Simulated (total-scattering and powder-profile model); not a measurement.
# Lines and peaks in the powder pattern of AlHO₂

Bohmite (AlHO₂) in the orthorhombic space group Cmc2₁, a = 2.876 Å, b = 12.240 Å and c = 3.709 Å. The scan is simulated, not measured: kinematic lines for Cu Kα₁ and Kα₂ radiation, an instrument's peak width, crystallites of 60 nm, a background and counting noise; each point is the mean of four steps.

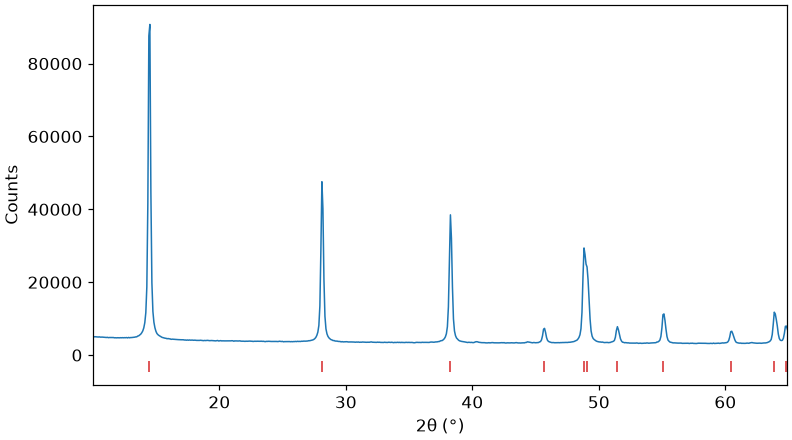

The ticks mark the lines that reach 0.4 % of the strongest. Of the 11 that reach 3 % of the strongest, ten form maxima of their own and one merges with a neighbour. The highest peak, at 14.47°, is (020) with d = 6.120 Å. Kα₂ sets a second peak of half the height beside each line, 0.18° higher for (132) at 63.9°, where a line is 0.23° wide, so that the two merge.
